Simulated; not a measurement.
# WCl (doublet): from Hartree-Fock to the top rungs at distance W1–Cl2 = 2.506 Å, def2-SVP

How much of the correlation energy of WCl (doublet) does each wave-function method recover here?

Computed with an electronic-structure code, Gaussian basis. Level: def2-SVP, core rule «outside noble gas», up to 9 orbitals frozen.

To be run: UHF; CCSD(T) on ROHF; CCSD(T) on UHF; CISD; CCSDT(Q) on ROHF; CCSDT(Q) on UHF; CASSCF and MRCISD+Q, 3 electrons in 3 orbitals; CASSCF and NEVPT2, 3 electrons in 3 orbitals; CASSCF and MRCISD+Q, 13 electrons in 10 orbitals; CASSCF and NEVPT2, 13 electrons in 10 orbitals.

49 further runs of the same task are left out: 17 for a known fault of the program, 1 for a mislabelled method, 24 that didn't finish, 7 set aside as unsound or not needed.

### 1 What is computed

The geometry derives from a PBE0/def2-TZVP stationary point (not a proven minimum). One bond is set to the value named and the two fragments are kept rigid. No spin-orbit coupling is included. Elements past krypton take def2 core potentials.

2 atoms, charge 0, spin multiplicity 2.

Atoms are counted from 1 here; the program's logs count them from 0.

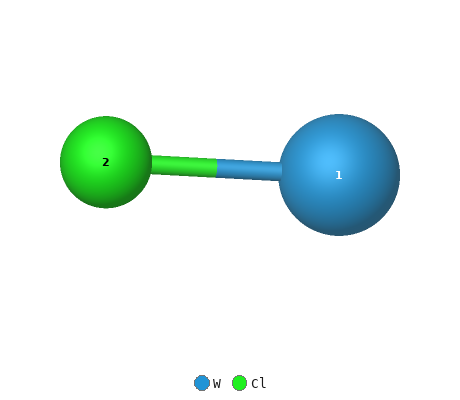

The geometry (tungsten blue, chlorine green); atoms are numbered from 1 in the order of the file.

In the tables R marks a restricted open-shell determinant and U an unrestricted one; 'pair' is the active space of 3 electrons in 3 orbitals; 'valence' is the active space of 13 electrons in 10 orbitals; energies count from the table's Hartree-Fock row.

### 2 UHF

Contents of in.yaml:

```yaml
crystal:
  periodic: [false, false, false]
  atoms:
    - {symbol: W, position_ang: [0.000000, 0.000000, 0.000000]}
    - {symbol: Cl, position_ang: [0.000000, 0.000000, 2.506000]}
basis:
  gaussian: {orbitals: def2-SVP}
magnetization: {spin_polarized: true, initial_magnetization: 1}
hamiltonian: {xc: hf}
output: {orbitals: {seedname: orbitals}}
```

On the command line:

```console
$ dft run in.yaml --threads 1 --pin off --events-out ev --progress --plain --max-ram 2393MiB
```

The log of the run (excerpt; [...] marks lines left out):

```text
Functional definition: HF
  name "HF"
  cite "Fock, Z. Phys. 61, 126 (1930) doi:10.1007/BF01340294"
  parent pbe
[...]
475 factors; integrals over basis functions are off by at most 1.0e-3 eV
[...]
mean field -14304.41271322 eV, -525.6774713316 hartree, gradient 1.9e-6 eV, S^2 2.662493; 23 other end points of the search recorded, 0 dependent functions left out
reference -14304.41271322 eV, -525.6774713316 hartree; 16, 15 occupied and 34, 35 virtual orbitals, 475 factors
Total energy: -14304.41271322 eV, -525.6774713316 hartree
```

Run time: 7.5 s. Hardware: 1 thread of Arm Neoverse V2, shared host.

From the report: ⟨S²⟩ of the determinant 2.662 (pure doublet: 0.75). The determinant is far from a pure spin state, so its energy mixes those of several spin states (harmless only where they are near-degenerate, as at dissociation).

### 3 CCSD(T) on ROHF

Contents of in.yaml:

```yaml
crystal:
  periodic: [false, false, false]
  atoms:
    - {symbol: W, position_ang: [0.000000, 0.000000, 0.000000]}
    - {symbol: Cl, position_ang: [0.000000, 0.000000, 2.506000]}
basis:
  gaussian: {orbitals: def2-SVP}
magnetization: {spin_polarized: false, initial_magnetization: 1}
correlation: {method: ccsd_t, electrons: outside_noble_gas}
```

Launched as before.

The log of the run (excerpt; [...] marks lines left out):

```text
Functional definition: HF
  name "HF"
  cite "Fock, Z. Phys. 61, 126 (1930) doi:10.1007/BF01340294"
  parent pbe
[...]
475 factors; integrals over basis functions are off by at most 1.0e-3 eV
[...]
mean field -14302.90002069 eV, -525.6218809064 hartree, gradient 4.3e-6 eV, S^2 0.750000; 46 other end points of the search recorded, 0 dependent functions left out
[...]
determinant -14302.90002069 eV, -525.6218809064 hartree, with singles and doubles -14309.81556603 eV, -525.8760225101 hartree
determinant -14302.84704555 eV, -525.6199341062 hartree, with singles and doubles -14309.79904036 eV, -525.8754152030 hartree
determinant -14302.81468023 eV, -525.6187447023 hartree, with singles and doubles -14309.76255036 eV, -525.8740742201 hartree
determinant -14302.78980957 eV, -525.6178307225 hartree, with singles and doubles -14309.76021792 eV, -525.8739885047 hartree
determinant -14302.76836073 eV, -525.6170424923 hartree, with singles and doubles -14309.76465276 eV, -525.8741514821 hartree
[...]
determinant -14302.64872933 eV, -525.6126461194 hartree, with singles and doubles -14309.78521709 eV, -525.8749072071 hartree
determinant -14301.97522568 eV, -525.5878953166 hartree, with singles and doubles -14309.31720008 eV, -525.8577078994 hartree
[...]
unrestricted determinant -14304.41271322 eV, -525.6774713316 hartree, S^2 2.6625
9 core orbitals not correlated: weight in the atoms' cores, before any rotation towards them, 0.999 or more for the frozen orbitals, at most 0.000 for the correlated occupied ones
reference -14302.76836073 eV, -525.6170424923 hartree; 7, 6 occupied and 34, 35 virtual orbitals, 475 factors
second order -6.18066293 eV of doubles, -0.00844617 eV of singles
cycle   1  -7.02244836 eV  change    4.4e-7 eV  update   6.2e-6
perturbative correction -0.41860445 eV, -0.0153834299 hartree
WARN: in the space of 8 natural orbitals, full CI finds another state of this spin 0.163 eV below this run's state, or below the method's energy where it doesn't find this run's state
WARN: the results are in doubt because among natural orbitals full CI differs from the method by -0.092 eV
Total energy: -14310.20941355 eV, -525.8904961397 hartree
In doubt: among natural orbitals full CI differs from the method by -0.092 eV
```

Run time: 98 s. Hardware: 1 thread of Arm Neoverse V2, shared host.

From the report: correlation -7.4411 eV; T1 0.052; largest double amplitude 0.16. The program marks this result as in doubt; its last lines say why.

### 4 CCSD(T) on UHF

Edit in.yaml of step 3 so:

```diff
@@ -7,3 +7,3 @@
   gaussian: {orbitals: def2-SVP}
-magnetization: {spin_polarized: false, initial_magnetization: 1}
+magnetization: {spin_polarized: true, initial_magnetization: 1}
 correlation: {method: ccsd_t, electrons: outside_noble_gas}
```

The command is unchanged.

The log of the run (excerpt; [...] marks lines left out):

```text
Functional definition: HF
  name "HF"
  cite "Fock, Z. Phys. 61, 126 (1930) doi:10.1007/BF01340294"
  parent pbe
[...]
475 factors; integrals over basis functions are off by at most 1.0e-3 eV
[...]
mean field -14304.41271322 eV, -525.6774713316 hartree, gradient 3.2e-9 eV, S^2 2.662493; 59 other end points of the search recorded, 0 dependent functions left out
determinant -14304.41271322 eV, -525.6774713316 hartree, with singles and doubles -14310.96756399 eV, -525.9183576542 hartree
determinant -14304.35689771 eV, -525.6754201495 hartree, with singles and doubles -14310.93622155 eV, -525.9172058411 hartree
determinant -14304.26942194 eV, -525.6722054741 hartree, with singles and doubles -14310.85103683 eV, -525.9140753604 hartree
determinant -14304.13681029 eV, -525.6673320858 hartree, with singles and doubles -14310.78969191 eV, -525.9118209759 hartree
[...]
determinant -14302.27547526 eV, -525.5989292854 hartree, with singles and doubles -14310.45434133 eV, -525.8994970694 hartree
determinant -14302.02000250 eV, -525.5895408344 hartree, with singles and doubles -14309.50243222 eV, -525.8645150548 hartree
determinant -14301.85496092 eV, -525.5834756685 hartree, with no singles and doubles
9 core orbitals not correlated: weight in the atoms' cores, before any rotation towards them, 0.999 or more for the frozen orbitals, at most 0.000 for the correlated occupied ones
reference -14304.41271322 eV, -525.6774713316 hartree; 7, 6 occupied and 34, 35 virtual orbitals, 475 factors
second order -5.64587244 eV of doubles, -0.00000000 eV of singles
cycle   1  -6.06916940 eV  change   -4.2e-1 eV  update   9.2e-2
[...]
cycle  36  -7.39184328 eV  change   -1.8e-6 eV  update   1.1e-6
perturbative correction -1.59439139 eV, -0.0585928030 hartree
WARN: the results are in doubt because among natural orbitals the method converges to other amplitudes
Total energy: -14313.39894789 eV, -526.0077093647 hartree
In doubt: among natural orbitals the method converges to other amplitudes
```

It took 2.1 min on 1 thread of Arm Neoverse V2, shared host.

From the report: ⟨S²⟩ of the determinant 2.662 (pure doublet: 0.75); correlation -8.9862 eV; T1 0.063; largest double amplitude 0.52. The determinant is far from a pure spin state, so its energy mixes those of several spin states (harmless only where they are near-degenerate, as at dissociation). The program marks this result as in doubt; its last lines say why.

### 5 CISD

Contents of in.yaml:

```yaml
crystal:
  periodic: [false, false, false]
  atoms:
    - {symbol: W, position_ang: [0.000000, 0.000000, 0.000000]}
    - {symbol: Cl, position_ang: [0.000000, 0.000000, 2.506000]}
basis:
  gaussian: {orbitals: def2-SVP}
magnetization: {spin_polarized: false, initial_magnetization: 1}
correlation: {active_space: {ras: {orbitals: [6, 1, 34], electrons: 13, max_holes: 2, max_particles: 2}, fixed_orbitals: true}}
```

The command is unchanged.

The log of the run (excerpt; [...] marks lines left out):

```text
Functional definition: HF
  name "HF"
  cite "Fock, Z. Phys. 61, 126 (1930) doi:10.1007/BF01340294"
  parent pbe
[...]
475 factors; integrals over basis functions are off by at most 1.0e-3 eV
[...]
mean field -14302.90002069 eV, -525.6218809064 hartree, gradient 4.3e-6 eV, S^2 0.750000; 32 other end points of the search recorded, 0 dependent functions left out
reference -14302.90002069 eV, -525.6218809064 hartree; 16, 15 occupied and 34, 35 virtual orbitals, 475 factors
state -14309.13290559 eV, -525.8509352018 hartree
Total energy: -14309.13290559 eV, -525.8509352018 hartree
```

Wall time 9 s (1 thread of Arm Neoverse V2, shared host).

From the report: 54,867 determinants.

### 6 CCSDT(Q) on ROHF

Edit in.yaml of step 5 so:

```diff
@@ -8,2 +8,2 @@
 magnetization: {spin_polarized: false, initial_magnetization: 1}
-correlation: {active_space: {ras: {orbitals: [6, 1, 34], electrons: 13, max_holes: 2, max_particles: 2}, fixed_orbitals: true}}
+correlation: {method: ccsdt_q, electrons: outside_noble_gas}
```

Launched as before.

The log of the run:

```text
Functional definition: HF
  name "HF"
  cite "Fock, Z. Phys. 61, 126 (1930) doi:10.1007/BF01340294"
  parent pbe
  exchange = exact_x
  correlation = 0
858 factors; integrals over basis functions are off by at most 1.9e-7 eV
mean field evaluation 1: about -14299.8000 eV, gradient 2.1e1 eV
mean field evaluation 2: about -14299.8052 eV, gradient 2.1e1 eV
mean field evaluation 4: about -14301.7199 eV, gradient 2.6e0 eV
mean field evaluation 8: about -14301.9351 eV, gradient 5.7e-1 eV
mean field evaluation 16: about -14301.9732 eV, gradient 1.2e-2 eV
mean field evaluation 32: about -14302.1674 eV, gradient 9.8e-1 eV
mean field evaluation 64: about -14302.4037 eV, gradient 4.0e-1 eV
mean field evaluation 96: about -14302.0226 eV, gradient 2.0e0 eV
mean field evaluation 128: about -14302.6344 eV, gradient 1.6e0 eV
mean field evaluation 160: about -14302.4212 eV, gradient 6.5e-1 eV
mean field evaluation 192: about -14302.6846 eV, gradient 8.9e-7 eV
mean field evaluation 224: about -14302.8528 eV, gradient 1.5e0 eV
mean field evaluation 256: about -14302.7010 eV, gradient 5.8e-1 eV
mean field evaluation 288: about -14302.4562 eV, gradient 7.0e-1 eV
mean field evaluation 320: about -14302.8982 eV, gradient 4.0e-1 eV
mean field evaluation 352: about -14302.8030 eV, gradient 5.2e-1 eV
mean field evaluation 384: about -14302.7608 eV, gradient 3.3e-1 eV
mean field evaluation 416: about -14302.5352 eV, gradient 4.8e0 eV
mean field evaluation 448: about -14302.7899 eV, gradient 1.7e-3 eV
mean field evaluation 480: about -14302.0286 eV, gradient 1.1e-2 eV
mean field evaluation 512: about -14302.8381 eV, gradient 1.9e0 eV
mean field evaluation 544: about -14302.7685 eV, gradient 4.2e-3 eV
mean field evaluation 576: about -14302.5318 eV, gradient 6.0e-1 eV
mean field evaluation 608: about -14302.7630 eV, gradient 3.5e-1 eV
mean field evaluation 640: about -14300.0615 eV, gradient 6.0e0 eV
mean field evaluation 672: about -14301.9986 eV, gradient 8.6e-1 eV
mean field evaluation 704: about -14301.7107 eV, gradient 1.2e0 eV
mean field evaluation 736: about -14298.9006 eV, gradient 1.4e1 eV
mean field evaluation 768: about -14301.4019 eV, gradient 8.0e-2 eV
mean field evaluation 800: about -14298.9968 eV, gradient 1.5e1 eV
mean field evaluation 832: about -14301.5185 eV, gradient 6.2e0 eV
mean field evaluation 864: about -14302.5353 eV, gradient 7.9e-1 eV
mean field evaluation 896: about -14301.2555 eV, gradient 4.7e0 eV
mean field evaluation 928: about -14301.2963 eV, gradient 4.4e0 eV
mean field evaluation 960: about -14301.5267 eV, gradient 7.7e-1 eV
mean field evaluation 992: about -14301.5027 eV, gradient 3.0e-1 eV
mean field evaluation 1024: about -14301.5608 eV, gradient 8.0e-1 eV
mean field evaluation 1056: about -14301.5152 eV, gradient 8.7e-1 eV
mean field evaluation 1088: about -14301.3192 eV, gradient 2.9e-2 eV
mean field evaluation 1120: about -14302.7896 eV, gradient 6.8e-2 eV
mean field evaluation 1152: about -14302.7684 eV, gradient 3.2e-2 eV
mean field evaluation 1184: about -14302.6487 eV, gradient 5.8e-2 eV
mean field evaluation 1216: about -14302.6487 eV, gradient 5.8e-2 eV
mean field evaluation 1248: about -14301.1407 eV, gradient 2.3e0 eV
mean field evaluation 1280: about -14301.8027 eV, gradient 1.3e0 eV
mean field evaluation 1312: about -14299.2236 eV, gradient 2.8e1 eV
mean field evaluation 1344: about -14302.6551 eV, gradient 9.4e-1 eV
mean field evaluation 1376: about -14299.6992 eV, gradient 1.6e1 eV
mean field evaluation 1408: about -14302.4228 eV, gradient 5.0e-3 eV
mean field evaluation 1440: about -14301.9732 eV, gradient 4.1e-3 eV
mean field evaluation 1472: about -14300.6108 eV, gradient 7.6e0 eV
mean field evaluation 1504: about -14302.7685 eV, gradient 1.7e-3 eV
mean field evaluation 1536: about -14299.5516 eV, gradient 9.8e-1 eV
mean field evaluation 1568: about -14300.2759 eV, gradient 5.2e-2 eV
mean field evaluation 1600: about -14300.2728 eV, gradient 9.2e-2 eV
mean field evaluation 1632: about -14300.3116 eV, gradient 7.7e-4 eV
mean field evaluation 1664: about -14302.4228 eV, gradient 1.5e-3 eV
mean field evaluation 1696: about -14302.6839 eV, gradient 1.7e-1 eV
mean field evaluation 1728: about -14301.9926 eV, gradient 3.4e-1 eV
mean field evaluation 1760: about -14302.6846 eV, gradient 5.5e-4 eV
mean field evaluation 1792: about -14302.6236 eV, gradient 1.0e0 eV
mean field evaluation 1824: about -14301.8496 eV, gradient 1.6e0 eV
mean field evaluation 1856: about -14301.0866 eV, gradient 4.6e0 eV
mean field evaluation 1888: about -14301.5225 eV, gradient 1.2e0 eV
mean field evaluation 1920: about -14301.5474 eV, gradient 6.9e-1 eV
mean field evaluation 1952: about -14300.5817 eV, gradient 1.7e0 eV
mean field evaluation 1984: about -14301.5366 eV, gradient 3.1e-1 eV
mean field evaluation 2016: about -14301.5298 eV, gradient 6.3e-1 eV
mean field evaluation 2048: about -14299.9246 eV, gradient 9.3e0 eV
mean field evaluation 2080: about -14300.0534 eV, gradient 3.1e-1 eV
mean field evaluation 2112: about -14302.7890 eV, gradient 3.5e-1 eV
mean field evaluation 2144: about -14302.4052 eV, gradient 6.3e-1 eV
mean field evaluation 2176: about -14302.7684 eV, gradient 1.7e-2 eV
mean field evaluation 2208: about -14302.6845 eV, gradient 2.6e-2 eV
mean field evaluation 2240: about -14301.9891 eV, gradient 1.8e-1 eV
mean field evaluation 2272: about -14302.5488 eV, gradient 9.0e-1 eV
mean field evaluation 2304: about -14301.3029 eV, gradient 9.4e-1 eV
mean field evaluation 2336: about -14301.6199 eV, gradient 3.2e0 eV
mean field evaluation 2368: about -14302.0216 eV, gradient 6.3e-2 eV
mean field -14302.90011157 eV, -525.6218842462 hartree, gradient 2.8e-6 eV, S^2 0.750000; 46 other end points of the search recorded, 0 dependent functions left out
[... 15 lines left out ...]
determinant -14302.90011157 eV, -525.6218842462 hartree, with singles and doubles -14309.81567579 eV, -525.8760265439 hartree
determinant -14302.84713454 eV, -525.6199373764 hartree, with singles and doubles -14309.79915286 eV, -525.8754193372 hartree
determinant -14302.81477120 eV, -525.6187480456 hartree, with singles and doubles -14309.76266058 eV, -525.8740782708 hartree
determinant -14302.78990045 eV, -525.6178340622 hartree, with singles and doubles -14309.76033108 eV, -525.8739926631 hartree
determinant -14302.76845704 eV, -525.6170460317 hartree, with singles and doubles -14309.76476756 eV, -525.8741557010 hartree
determinant -14302.68455898 eV, -525.6139628349 hartree, with singles and doubles -14309.66078965 eV, -525.8703345832 hartree
determinant -14302.64881553 eV, -525.6126492870 hartree, with singles and doubles -14309.74395683 eV, -525.8733909207 hartree
determinant -14302.43938941 eV, -525.6049530192 hartree, with singles and doubles -14309.06237431 eV, -525.8483432251 hartree
determinant -14302.42278272 eV, -525.6043427347 hartree, with singles and doubles -14309.19132110 eV, -525.8530819324 hartree
determinant -14302.05439245 eV, -525.5908046418 hartree, with singles and doubles -14309.25267228 eV, -525.8553365464 hartree
determinant -14302.02858060 eV, -525.5898560740 hartree, with singles and doubles -14308.91987294 eV, -525.8431063961 hartree
determinant -14301.97530669 eV, -525.5878982938 hartree, with singles and doubles -14309.27953542 eV, -525.8563237488 hartree
determinant -14301.97319395 eV, -525.5878206519 hartree, with singles and doubles -14309.19355968 eV, -525.8531641985 hartree
determinant -14301.40478632 eV, -525.5669320569 hartree, with singles and doubles -14307.96967187 eV, -525.8081871510 hartree
determinant -14301.31919166 eV, -525.5637865112 hartree, with singles and doubles -14308.17091118 eV, -525.8155825591 hartree
determinant -14300.98970930 eV, -525.5516782579 hartree, with singles and doubles -14308.04693944 eV, -525.8110266820 hartree
determinant -14300.88488201 eV, -525.5478259260 hartree, with singles and doubles -14307.64524699 eV, -525.7962647566 hartree
determinant -14300.87067429 eV, -525.5473038019 hartree, with singles and doubles -14307.75605208 eV, -525.8003367684 hartree
determinant -14300.41177624 eV, -525.5304396094 hartree, with singles and doubles -14307.34529804 eV, -525.7852418359 hartree
determinant -14300.31163042 eV, -525.5267593184 hartree, with singles and doubles -14307.86737968 eV, -525.8044279826 hartree
determinant -14300.05487418 eV, -525.5173237008 hartree, with singles and doubles -14307.45989770 eV, -525.7894532958 hartree
determinant -14299.54645465 eV, -525.4986396277 hartree, with singles and doubles -14306.64104670 eV, -525.7593610767 hartree
determinant -14302.90011157 eV, -525.6218842462 hartree, with no singles and doubles
determinant -14302.84713454 eV, -525.6199373764 hartree, with no singles and doubles
determinant -14302.81477120 eV, -525.6187480456 hartree, with no singles and doubles
determinant -14302.78990045 eV, -525.6178340622 hartree, with singles and doubles -14309.85507560 eV, -525.8774744601 hartree
determinant -14302.76845704 eV, -525.6170460317 hartree, with singles and doubles -14309.79094954 eV, -525.8751178711 hartree
determinant -14302.68455898 eV, -525.6139628349 hartree, with singles and doubles -14309.73224980 eV, -525.8729606953 hartree
determinant -14302.64881553 eV, -525.6126492870 hartree, with singles and doubles -14309.78531607 eV, -525.8749108446 hartree
determinant -14301.97530669 eV, -525.5878982938 hartree, with singles and doubles -14309.31727788 eV, -525.8577107585 hartree
unrestricted determinant -14304.41281936 eV, -525.6774752321 hartree, S^2 2.6625
9 core orbitals not correlated: weight in the atoms' cores, before any rotation towards them, 0.999 or more for the frozen orbitals, at most 0.000 for the correlated occupied ones
[... 1 line left out ...]
second order -6.15428113 eV of doubles, -0.01192611 eV of singles
[... 350 lines left out ...]
the amplitudes didn't converge, or were refused; trying again from the screening CCSD amplitudes
[... 330 lines left out ...]
Error: not converged in 300 cycles: update norm 1.932e-4, energy change -3.768e-7 eV, smallest ratio of the change in the update to the step in singles and doubles: 1.8e-2
```

It took 15 min on 1 thread of Arm Neoverse V2, shared host; peak memory 1.1 GiB.

The run did not converge; it gives no energy for the table.

(Continued in part 2 of 2.)
